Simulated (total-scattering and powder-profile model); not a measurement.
# Distances between atoms in AlP: the function G(r)

AlP in the cubic space group F4̄3m; a = 5.451 Å. The reduced pair distribution function G(r) below was computed from this structure for neutrons, with data up to Q = 40 Å⁻¹.

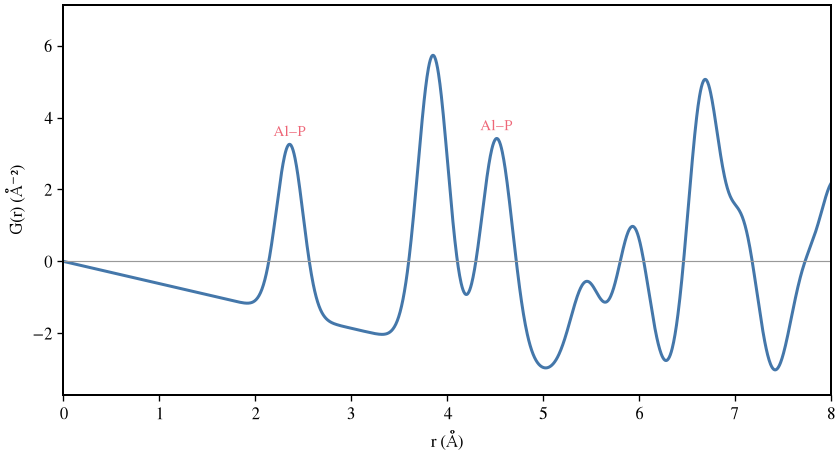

Al–P pairs make the first peak, at 2.36 Å. In the structure Al has four P neighbours at 2.36 Å. Next come Al–Al pairs at 3.85 Å and P–P pairs at 3.85 Å. Below the first distance there are no pairs, so G(r) falls along −4πρ₀r, here with ρ₀ = 0.049 atoms/Å³.
